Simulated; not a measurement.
**SbBr3 (Pnma): relaxation for a chemical potential**

Wanted: SbBr3 (Pnma) at rest, in the settings of the defect cells.

Method: plane-wave PAW DFT, PBEsol; relaxation of a reference phase for chemical potentials; PAW set soft_1.

**1. Set-up**

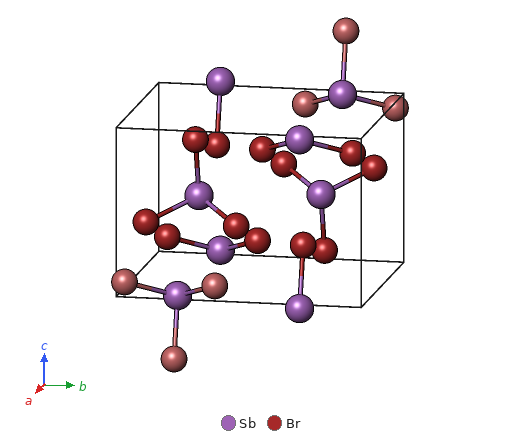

Start, viewed slightly off an axis; antimony purple, bromine red. Some periodic images of atoms are drawn too.

**2. Reference phase**

Lattice and positions are set free, within the symmetry that the program keeps.

Contents of pbesol/input.yaml:

```yaml
crystal:
  lattice:
    - [8.4862539, 0.0, 0.0]
    - [0.0, 9.9436988, 0.0]
    - [0.0, 0.0, 6.8742507]
  atoms:
    - { symbol: Sb, position: [0.49378261, 0.25, 0.4790739] }
    - { symbol: Sb, position: [0.00621739, 0.75, 0.9790739] }
    - { symbol: Sb, position: [0.50621739, 0.75, 0.5209261] }
    - { symbol: Sb, position: [0.99378261, 0.25, 0.0209261] }
    - { symbol: Br, position: [0.32013263, 0.93403469, 0.63947152] }
    - { symbol: Br, position: [0.07685878, 0.25, 0.66709426] }
    - { symbol: Br, position: [0.17986737, 0.06596531, 0.13947152] }
    - { symbol: Br, position: [0.17986737, 0.43403469, 0.13947152] }
    - { symbol: Br, position: [0.42314122, 0.75, 0.16709426] }
    - { symbol: Br, position: [0.92314122, 0.75, 0.33290574] }
    - { symbol: Br, position: [0.67986737, 0.06596531, 0.36052848] }
    - { symbol: Br, position: [0.82013263, 0.93403469, 0.86052848] }
    - { symbol: Br, position: [0.67986737, 0.43403469, 0.36052848] }
    - { symbol: Br, position: [0.82013263, 0.56596531, 0.86052848] }
    - { symbol: Br, position: [0.32013263, 0.56596531, 0.63947152] }
    - { symbol: Br, position: [0.57685878, 0.25, 0.83290574] }
basis:
  ecutwfc: 420
  xc_grid: 2
hamiltonian:
  xc: pbesol
  pseudopotentials: { kind: paw, paw: { folder: soft_1 }, xc_functional: pbe }
kpoints:
  mp_grid: { grid: [3, 3, 4] }
scf:
  occupations: { method: fermi_dirac, width: 0.01 }
  max_iter: 150
output:
  forces: true
  stress: true
relax:
  f_tol: 0.01
  max_steps: 60
  cell: {}
checkpoint:
  write: "../pbesol.run"
  compress: false
  write_wavefunctions: false
  write_every: 100000
```

The run is started by

```console
$ dft run input.yaml --threads 8 --pin off --max-ram 15073MiB --backend cpu --events-out ev --progress --plain --runs-dir out
```

Numbers of over 12 decimals in the logs are rounded to 6 here.

The program printed:

```text
[... repeated set-up lines and file paths are left out, and long positions are rounded to six places ...]
Engine: dft, x86_64-unknown-linux-gnu
Pseudopotentials: kind: paw
Pseudopotential: Sb, paw, valence charge 15, recommended cutoff 420 eV (normal), soft_1/Sb.paw
Pseudopotential: Br, paw, valence charge 7, recommended cutoff 420 eV (normal), soft_1/Br.paw
Functional definition: PBEsol
  exchange = pbesol_x
  correlation = pbesol_c
Crystal: 16 atoms, lattice volume = 580.082 Å³
Basis set: ecut = 420 eV, 11323 PW (Γ), exchange–correlation on 120×144×96 points (8 copies of the dense FFT grid, shifted against one another)
Bands: 88, of which v1, the nominal top of the filled ones, is band 72 counted from 1 (71 counted from 0)
Symmetry: 8 space group operations
Space group: Pnma (ITA 62), of the structure as read, at distance tolerance 8.3e-5 Å
k-points: 12 of 36
Non-local potential: Sb, projectors of the file, l = 0: 2, l = 1: 2, l = 2: 2, l = 3: 1
Non-local potential: Br, projectors of the file, l = 0: 2, l = 1: 2, l = 2: 2
PAW form: soft (Blöchl's): semilocal exchange-correlation on the pseudo side does not see the compensation charge
PAW frozen core: Sb, regenerated for the run's functional, and the local potential with it (the file was generated under x = pbe(κ = 0.804, μ = 0.219515), c = pbe(β = 0.066725))
PAW frozen core: Br, regenerated for the run's functional, and the local potential with it (the file was generated under x = pbe(κ = 0.804, μ = 0.219515), c = pbe(β = 0.066725))
PAW one-centre angular grid: Sb, 590 points (default); XC on 64 Gauss nodes
PAW one-centre angular grid: Br, 110 points (default); XC on 64 Gauss nodes
Initial density: superposition of atomic densities (chi_scale 0.1, normalization cell, long waves kept (reshape's long-wave potential 0.03 eV rms))
Initial wavefunctions: pseudopotential atomic-orbital guess
Functional: x = pbesol(κ = 0.804, μ = 0.123457), c = pbesol(β = 0.046)
SCF iter   1: F=—  HF=-58480.992514 eV  |F-HF|=—  |Δ(HF+E_count)|=         —  Δρ=2.63e-2  dr2=5.65e0  ethr=3.10e-3  ⟨swp⟩=8.2  Hψ=4931  notcnv=0  defer=14
preconditioner: auto → Resta (q_TF=auto, 2.163 Å⁻¹)  ε∞=3.9  [insulator: Δε(μ)=2.719 eV  Ē_g=9.260 eV  σ=0.010 eV  W_gap=1.00  n_scr=102 (ndim 8)  ℏωp=15.7 eV  f_vac=0.044  D(μ)=0.00/eV (n_scr^D=0)  ε∞_Penn≈3.9]
SCF iter   2: F=—  HF=-58479.478019 eV  |F-HF|=—  |Δ(HF+E_count)|=    1.51e0  Δρ=1.09e-2  dr2=6.44e-1  ethr=3.10e-3  ⟨swp⟩=4.0  Hψ=2265  notcnv=0  defer=106
SCF iter   3: F=—  HF=-58479.352421 eV  |F-HF|=—  |Δ(HF+E_count)|=   1.26e-1  Δρ=3.57e-3  dr2=6.21e-2  ethr=4.48e-4  ⟨swp⟩=3.0  Hψ=1554  notcnv=0  defer=106
SCF iter   4: F=—  HF=-58479.358134 eV  |F-HF|=—  |Δ(HF+E_count)|=   5.71e-3  Δρ=5.43e-4  dr2=2.28e-3  ethr=4.31e-5  ⟨swp⟩=3.0  Hψ=1710  notcnv=0  defer=106
SCF iter   5: F=—  HF=-58479.359762 eV  |F-HF|=—  |Δ(HF+E_count)|=   1.63e-3  Δρ=1.33e-4  dr2=1.41e-4  ethr=1.59e-6  ⟨swp⟩=2.2  Hψ=1666  notcnv=0  defer=106
SCF iter   6: F=—  HF=-58479.360015 eV  |F-HF|=—  |Δ(HF+E_count)|=   2.53e-4  Δρ=2.70e-5  dr2=7.49e-6  ethr=9.77e-8  ⟨swp⟩=2.0  Hψ=1428  notcnv=0  defer=106
SCF iter   7: F=—  HF=-58479.360010 eV  |F-HF|=—  |Δ(HF+E_count)|=   5.09e-6  Δρ=8.18e-6  dr2=6.08e-7  ethr=5.20e-9  ⟨swp⟩=2.3  Hψ=1856  notcnv=0  defer=106
SCF iter   8: F=-58479.360010 eV  HF=-58479.360010 eV  |F-HF|=1.41e-8  |Δ(HF+E_count)|=   6.89e-7  Δρ=2.68e-6  dr2=6.12e-8  ethr=6.94e-11  ⟨swp⟩=5.0  Hψ=4296  notcnv=0
SCF 1 converged in 8 iterations: F = -58479.360010 eV  dr2 = 6.12e-8
  greatest PAW one-centre occupation: 0.996 electrons in one spin orbital (limit 2), on the Sb atom at site 3 (counted from 0), in its partial waves of l = 2
relax step   1: F+E_penalty+E_count = -58479.36001029 eV  Δ(F+E_penalty+E_count) = +0.000e0 eV  max|allowed force component| = 6.272e-2 eV/Å  Δτ_max = 0.0000 Å  P = -0.506 GPa  Ω = 580.082 Å³  (8 SCF iters, dr2 threshold 1.00e-7 eV, accepted)
[... the SCF cycles and remarks between the steps are left out from here to the last step ...]
relax step   2: F+E_penalty+E_count = -58479.43110396 eV  Δ(F+E_penalty+E_count) = -7.109e-2 eV  max|allowed force component| = 3.418e-1 eV/Å  Δτ_max = 0.1060 Å  P = +0.567 GPa  Ω = 534.107 Å³  energy of the carried Pulay correction = +3.774e-3 eV  (6 SCF iters, dr2 threshold 1.31e-6 eV, accepted)
relax step   3: F+E_penalty+E_count = -58479.31861439 eV  Δ(F+E_penalty+E_count) = +1.125e-1 eV  max|allowed force component| = 2.338e-1 eV/Å  Δτ_max = 0.1934 Å  P = +0.797 GPa  Ω = 513.518 Å³  energy of the carried Pulay correction = +5.568e-3 eV  (6 SCF iters, dr2 threshold 1.60e-6 eV, rejected (line search))
relax step   4: F+E_penalty+E_count = -58479.49631261 eV  Δ(F+E_penalty+E_count) = -6.521e-2 eV  max|allowed force component| = 1.432e-1 eV/Å  Δτ_max = 0.0923 Å  P = +0.018 GPa  Ω = 539.765 Å³  energy of the carried Pulay correction = +3.293e-3 eV  (10 SCF iters, accepted)
relax step   5: F+E_penalty+E_count = -58479.53025434 eV  Δ(F+E_penalty+E_count) = -3.394e-2 eV  max|allowed force component| = 8.239e-2 eV/Å  Δτ_max = 0.0893 Å  P = -0.283 GPa  Ω = 526.696 Å³  energy of the carried Pulay correction = +4.412e-3 eV  (6 SCF iters, dr2 threshold 1.28e-6 eV, accepted)
relax step   6: F+E_penalty+E_count = -58479.53660363 eV  Δ(F+E_penalty+E_count) = -6.349e-3 eV  max|allowed force component| = 3.473e-2 eV/Å  Δτ_max = 0.0271 Å  P = -0.001 GPa  Ω = 520.032 Å³  energy of the carried Pulay correction = +4.993e-3 eV  (5 SCF iters, dr2 threshold 4.61e-7 eV, accepted)
relax step   7: F+E_penalty+E_count = -58479.54073842 eV  Δ(F+E_penalty+E_count) = -4.135e-3 eV  max|allowed force component| = 2.982e-2 eV/Å  Δτ_max = 0.0181 Å  P = -0.001 GPa  Ω = 522.666 Å³  energy of the carried Pulay correction = +4.763e-3 eV  (6 SCF iters, dr2 threshold 7.54e-8 eV, accepted)
relax step   8: F+E_penalty+E_count = -58479.54400872 eV  Δ(F+E_penalty+E_count) = -3.270e-3 eV  max|allowed force component| = 6.918e-3 eV/Å  Δτ_max = 0.0307 Å  P = +0.010 GPa  Ω = 526.750 Å³  energy of the carried Pulay correction = +4.408e-3 eV  (6 SCF iters, dr2 threshold 5.56e-8 eV, accepted)
Basis set: ecut = 420 eV, 10277 PW (Γ), exchange–correlation on 120×128×96 points (8 copies of the dense FFT grid, shifted against one another)
Initial wavefunctions: pseudopotential atomic-orbital guess (no wavefunctions were taken with the density)
iter 1 solved again at ethr=4.40e-7 eV; its pass at ethr=3.10e-3 eV (dr2=6.34e-4 eV) is discarded
SCF iter   1: F=—  HF=-58479.540085 eV  |F-HF|=—  |Δ(HF+E_count)|=         —  Δρ=8.20e-5  dr2=9.52e-6  ethr=4.40e-7  ⟨swp⟩=6.2  Hψ=8053  notcnv=0
SCF iter   2: F=—  HF=-58479.540156 eV  |F-HF|=—  |Δ(HF+E_count)|=   7.14e-5  Δρ=3.88e-5  dr2=1.63e-6  ethr=6.61e-9  ⟨swp⟩=2.0  Hψ=1810  notcnv=0
SCF iter   3: F=—  HF=-58479.540159 eV  |F-HF|=—  |Δ(HF+E_count)|=   2.51e-6  Δρ=6.54e-6  dr2=4.49e-8  ethr=1.13e-9  ⟨swp⟩=2.9  Hψ=1883  notcnv=0
SCF iter   4: F=—  HF=-58479.540159 eV  |F-HF|=—  |Δ(HF+E_count)|=   8.93e-8  Δρ=5.56e-7  dr2=1.62e-9  ethr=3.12e-11  ⟨swp⟩=2.1  Hψ=1588  notcnv=0
SCF iter   5: F=-58479.540159 eV  HF=-58479.540159 eV  |F-HF|=4.37e-11  |Δ(HF+E_count)|=  1.75e-10  Δρ=1.43e-7  dr2=1.16e-10  ethr=1.00e-12  ⟨swp⟩=5.0  Hψ=4282  notcnv=0
SCF 9 converged in 5 iterations: F = -58479.540159 eV  dr2 = 1.16e-10
relax step   9: F+E_penalty+E_count = -58479.54015893 eV  Δ(F+E_penalty+E_count) = +3.850e-3 eV  max|allowed force component| = 6.658e-3 eV/Å  Δτ_max = 0.0000 Å  P = +0.009 GPa  Ω = 526.750 Å³  stress off target by 1.86e-2 GPa  SCF on the basis re-selected at this cell (its energy is not comparable with the rows above)  (5 SCF iters)
basis re-selected at this cell: Δ(F+E_penalty+E_count) = +3.850e-3 eV, ΔP = -0.001 GPa vs the last step (what re-selecting the basis moved, of the pressure what is left beyond the Pulay correction that the steps carried, after the strain that the cell walked [...]
SCF converged after 5 iterations
Free energy (F): -58479.540159 eV
Harris-Foulkes:  -58479.540159 eV  (|F-HF|=4.37e-11)
Internal energy: -58479.540159 eV  (E = F + TS)
E sigma→0 (E₀):  -58479.540159 eV
Fermi energy:    4.271464 eV
--- Per-component energies (eV) ---
  E_band       = -1229.863801
  E_kinetic    = 2218.311777
  E_local      = -11092.224841  (includes V_loc(G=0)·N_el)
  E_nonlocal   = 2183.646189
  E_hartree    = 4298.364211
  E_xc         = -2726.369816
  E_vxc        = -1663.973380  (∫ρ·V_xc dr)
  E_paw        = -45086.845722  (= ΣΔE_a)
  E_vpaw       = -1472.352470  (= ΣTr[D̂ρ^β])
  E_aug_tail   = 0.000512  (compensation charges beyond the density's cutoff)
  E_ewald      = -8276.857139
  E_core_change = 2.434671  (= ΣΔE_core)
  E_smearing   = -0.000000  (= −TS)
  E_closure    = -0.000000  (closes the sum)
  Σ components = -58479.540159   (vs F -58479.540159, Δ=0.00e0)
--- Forces (eV/Å), atoms counted from 1 ---
  atom   1  Sb    -0.00145462     0.00000000     0.00665814
  atom   2  Sb     0.00145462     0.00000000     0.00665814
  atom   3  Sb     0.00145462     0.00000000    -0.00665814
  atom   4  Sb    -0.00145462    -0.00000000    -0.00665814
  atom   5  Br     0.00270171    -0.00426025     0.00143795
  atom   6  Br    -0.00195507     0.00000000     0.00496425
  atom   7  Br    -0.00270171     0.00426025     0.00143795
  atom   8  Br    -0.00270171    -0.00426025     0.00143795
  atom   9  Br     0.00195507    -0.00000000     0.00496425
  atom  10  Br     0.00195507    -0.00000000    -0.00496425
  atom  11  Br    -0.00270171     0.00426025    -0.00143795
  atom  12  Br     0.00270171    -0.00426025    -0.00143795
  atom  13  Br    -0.00270171    -0.00426025    -0.00143795
  atom  14  Br     0.00270171     0.00426025    -0.00143795
  atom  15  Br     0.00270171     0.00426025     0.00143795
  atom  16  Br    -0.00195507    -0.00000000    -0.00496425
  max |Σ_I F_I| component: 3.25e-18 eV/Å
--- Stress (GPa, compression-positive) ---
        0.018561      -0.000000       0.000000
       -0.000000       0.010036       0.000000
        0.000000       0.000000      -0.001556
  P = ⅓ Tr σ = 0.0090 GPa (0.090 kbar)
--- Relaxed structure (8 steps of the walk, 7 accepted, 1 SCFs on fresh bases) ---
  F+E_penalty+E_count = -58479.54015893 eV   max|allowed force component| = 6.658e-3 eV/Å   (the final SCF, on the basis selected at the relaxed cell)
  cell:  # Å, volume = 526.7498 Å³
    - [8.444880, 0.0, 0.0]
    - [0.0, 9.195442, 0.0]
    - [0.0, 0.0, 6.783257]
  atoms:
    - { symbol: Sb, position: [0.476273, 0.250000, 0.496210] }
    - { symbol: Sb, position: [0.023727, 0.75, 0.996210] }
    - { symbol: Sb, position: [0.523727, 0.75, 0.503790] }
    - { symbol: Sb, position: [0.976273, 0.250000, 0.003790] }
    - { symbol: Br, position: [0.323462, 0.941939, 0.633269] }
    - { symbol: Br, position: [0.072020, 0.250000, 0.649782] }
    - { symbol: Br, position: [0.176538, 0.058061, 0.133269] }
    - { symbol: Br, position: [0.176538, 0.441939, 0.133269] }
    - { symbol: Br, position: [0.427980, 0.75, 0.149782] }
    - { symbol: Br, position: [0.927980, 0.75, 0.350218] }
    - { symbol: Br, position: [0.676538, 0.058061, 0.366731] }
    - { symbol: Br, position: [0.823462, 0.941939, 0.866731] }
    - { symbol: Br, position: [0.676538, 0.441939, 0.366731] }
    - { symbol: Br, position: [0.823462, 0.558061, 0.866731] }
    - { symbol: Br, position: [0.323462, 0.558061, 0.633269] }
    - { symbol: Br, position: [0.572020, 0.250000, 0.850218] }
```

The job ended after 21 s (8 threads of AMD EPYC 9B45 (Zen 5), shared host; peak memory 2.5 GiB; 2.5 min of CPU time).

The steps of the relaxation:

| step | energy less that of the first step (eV) | largest force component (eV/Å) | pressure (GPa) | volume (Å³) |
| --- | --- | --- | --- | --- |
| 1 | 0.0000 | 0.0627 | -0.51 | 580.08 |
| 2 | -0.0711 | 0.3418 | 0.57 | 534.11 |
| 3 | 0.0414 | 0.2338 | 0.80 | 513.52 |
| 4 | -0.1363 | 0.1431 | 0.02 | 539.76 |
| 5 | -0.1702 | 0.0824 | -0.28 | 526.70 |
| 6 | -0.1766 | 0.0347 | 0.00 | 520.03 |
| 7 | -0.1807 | 0.0298 | 0.00 | 522.67 |
| 8 | -0.1840 | 0.0069 | 0.01 | 526.75 |
| 9* | -0.1801 | 0.0067 | 0.01 | 526.75 |

Relaxation steps marked * repeat the geometry before them on a plane-wave basis chosen anew for their cell, so energy and pressure can jump there. Relaxation step 3 was tried and not accepted.

Forces are held to the 8 operations that the run works with; a distortion that breaks them can't arise in this run.

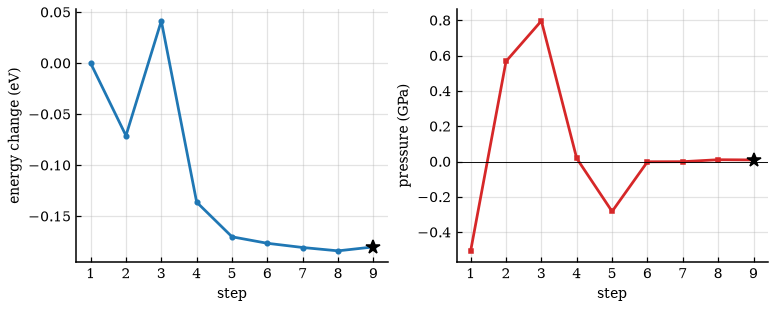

Energy and pressure along the relaxation. Stars mark steps on a basis chosen anew.

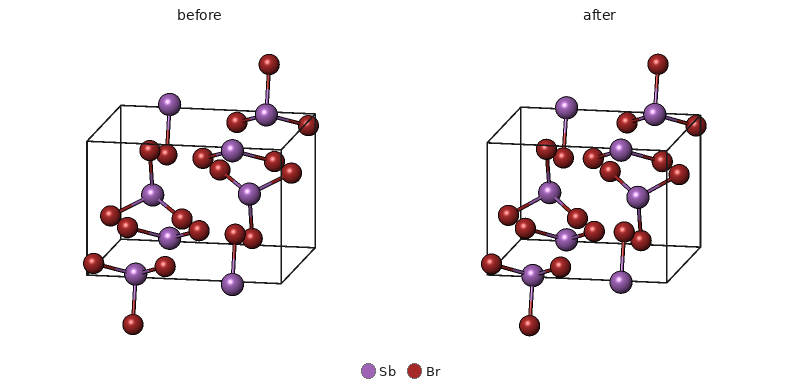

Before and after, at one scale.

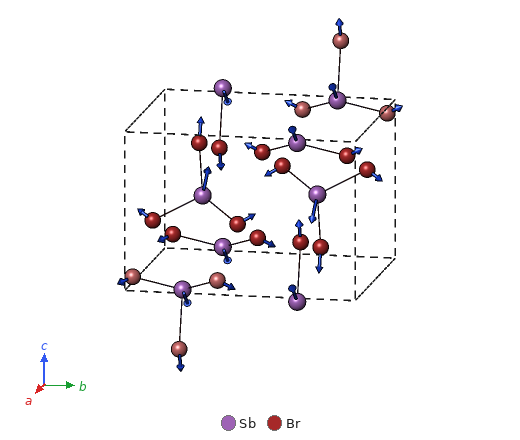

Displacements in the relaxation, exaggerated, measured against the changing cell; the longest in the cell stands for 0.19 Å. Some periodic images of atoms are drawn too.

```csv
"conventional cell, symmetrised",before,after,change
a (Å),8.486,8.445,-0.5 %
b (Å),9.944,9.195,-7.5 %
c (Å),6.874,6.783,-1.3 %
volume (Å³/atom),36.26,32.92,-9.2 %
```

The atoms that moved most (Å, as changes of fractional coordinates times the final cell):

```csv
atom,dx,dy,dz,length
Sb4,-0.148,0.000,-0.116,0.188
Sb2,0.148,0.000,0.116,0.188
Sb1,-0.148,0.000,0.116,0.188
Sb3,0.148,0.000,-0.116,0.188
Br16,-0.041,0.000,0.117,0.124
Br6,-0.041,0.000,-0.117,0.124
Br10,0.041,0.000,0.117,0.124
Br9,0.041,0.000,-0.117,0.124
```

Final coordinates:

```xyz
16
Lattice="8.4449 0.0000 0.0000 0.0000 9.1954 0.0000 0.0000 0.0000 6.7833" Properties=species:S:1:pos:R:3 pbc="T T T"
Sb    4.0221    2.2989    3.3659
Sb    0.2004    6.8966    6.7575
Sb    4.4228    6.8966    3.4173
Sb    8.2445    2.2989    0.0257
Br    2.7316    8.6615    4.2956
Br    0.6082    2.2989    4.4076
Br    1.4908    0.5339    0.9040
Br    1.4908    4.0638    0.9040
Br    3.6142    6.8966    1.0160
Br    7.8367    6.8966    2.3756
Br    5.7133    0.5339    2.4876
Br    6.9540    8.6615    5.8793
Br    5.7133    4.0638    2.4876
Br    6.9540    5.1316    5.8793
Br    2.7316    5.1316    4.2956
Br    4.8306    2.2989    5.7672
```

Numbers from this step:

```yaml
energy_per_atom_on_the_program_s_zero: -3654.9713 eV
```

The relaxation ends with a largest force component of 0.0067 eV/Å and a pressure of 0.01 GPa.

**3. Summary of results**

* formation energy from Sb (A7 rhombohedral) and Br (solid Br2 (Cmce)): -0.567 eV/atom
* volume per atom, start and end: 36.26 and 32.92 Å³
* cell vectors at the end, lengths: 8.445, 9.195, 6.783 Å

In words: The cell shrank by 9.2 % in volume. From the first step to the last the energy fell by 0.180 eV, across changes of basis, and the largest move was 0.19 Å (Sb4 and 3 other atoms alike). The energy per atom is on the program's own zero and has a meaning only in differences between runs alike.

[Logs are printed without paths, hosts, clocks, repeated set-up lines and the standing remarks that a program may print on its own settings, such as how far it seeks lower states.]

[Elemental Th, Pa, Ac and Ra were run at their measured lattice, without relaxation.]

[Hosts, paths, dates, database ids (printed as entryN), source tags and the programs' standing remarks are cut or masked in the printed files.]
